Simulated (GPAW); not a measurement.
The C K edge of atom 5 in Mn3ZnC (Pm-3m), with 6 Mn at 1.94 Å (octahedral, site symmetry m-3m), was computed in 2 ways: excited-electron core hole (neutral cell) and no core hole. Program and functional: GPAW, LDA, Gaussian full width 0.9 eV up to 4 eV, rising linearly to 3.5 eV at 25 eV; cells of 5 and 10 atoms (the run without a hole in the smaller).

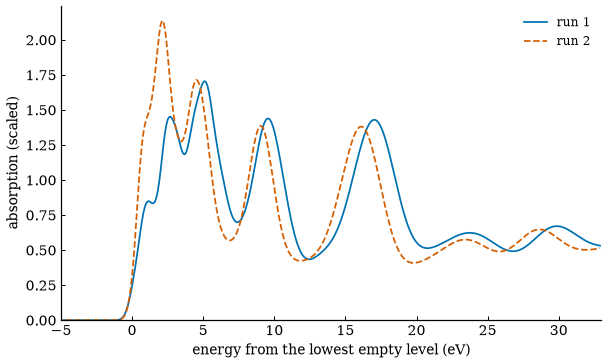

Each run is counted from its own lowest empty level or Fermi level and scaled to a mean of 1 over its first 20 eV.

**Question.** Which run is which?

Run 1: no core hole (area from −2 to 6 eV 7.2, main maxima 2.7 eV (1.45), 5.1 eV (1.71), 9.6 eV (1.44) and 17.0 eV (1.43)). Run 2: excited-electron core hole (neutral cell) (area from −2 to 6 eV 8.7, main maxima 2.1 eV (2.14), 4.5 eV (1.71), 9.0 eV (1.39) and 16.1 eV (1.38)). With each curve scaled to its own mean, the area from −2 to 6 eV with the hole is 8.7 against 7.2, and the centre of weight from −1 to 20 eV moves by -1.0 eV: the hole pulls the absorber's empty states down.

Wall times of the underlying runs (GPAW, LDA, spin-polarised, Mn3ZnC, cutoff 430 eV), all on 2 MPI ranks of Arm Neoverse V2, shared host:

| run | atoms | k-mesh | spectrum's k-mesh | empty bands | core hole | wall time |
| --- | --- | --- | --- | --- | --- | --- |
| SCF | 5 | 7×7×7 | – | – | – | 28 s |
| core-level spectrum | 5 | 9×9×9 | 8×8×8 | 53 | – | 2.8 min |
| core-level spectrum | 10 | 6×6×6 | 8×8×8 | 102 | XCH | 8.5 min |

[Hosts, paths, dates, database ids (printed as entryN), source tags and the programs' standing remarks are cut or masked in the printed files.]

[Lists of maxima count a maximum above −3 eV only where it reaches 4 % of the highest in the window and stands out from its surroundings by 2 % of it (1.5 % where it reaches 55 %); shoulders and weaker maxima are passed over, and of the rest the first, up to two pre-edge ones and the few strongest are named.]
